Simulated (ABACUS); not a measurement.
System: rocksalt NaI, space group Fm-3m, 2 atoms in the primitive cell. The cell is scaled uniformly. ABACUS 3.10.1; B86bPBE, SPMS ONCV 1.0 PBE, no spin polarisation, no spin-orbit coupling, 6×6×6 k mesh, 1211 eV cutoff, Fermi-Dirac smearing of 0.05 eV.

At 34.58 Å³/atom the lowest conduction levels at the points plotted lie 3.62 eV (Γ), 4.51 eV (X) and 5.13 eV (L) above the valence top at Γ.

**How does each level move from 31.87 Å³/atom to 35.93 Å³/atom?**

Γ falls by 0.32 eV, X falls by 0.09 eV and L falls by 0.04 eV. Straight lines against ln V have slopes of −2.7 eV at Γ, −0.8 eV at X and −0.3 eV at L. The lowest is the one at Γ, over the whole range, so among these points the gap stays direct.

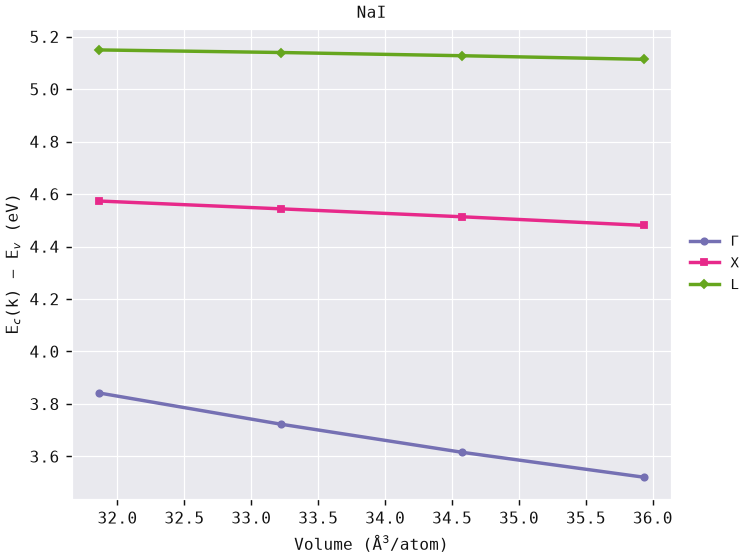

Lowest conduction level at each named k point, counted from the valence-band top at Γ.

| volume | Γ (eV) | X (eV) | L (eV) |
| --- | --- | --- | --- |
| 31.87 Å³/atom | 3.84 | 4.57 | 5.15 |
| 33.22 Å³/atom | 3.72 | 4.54 | 5.14 |
| 34.58 Å³/atom | 3.62 | 4.51 | 5.13 |
| 35.93 Å³/atom | 3.52 | 4.48 | 5.11 |

The potentials were made for another functional. Spin-orbit coupling is left out, which matters for I. LDA, GGA and most meta-GGA functionals understate gaps.

Time and hardware: 4 timed runs behind this (B86bPBE equation of state; inputs of 2 atoms) needed 5.8 to 5.9 s of wall time each, on 4 MPI ranks of AMD EPYC 9R14 (Zen 4). The hosts were shared with other jobs, which can slow a run.
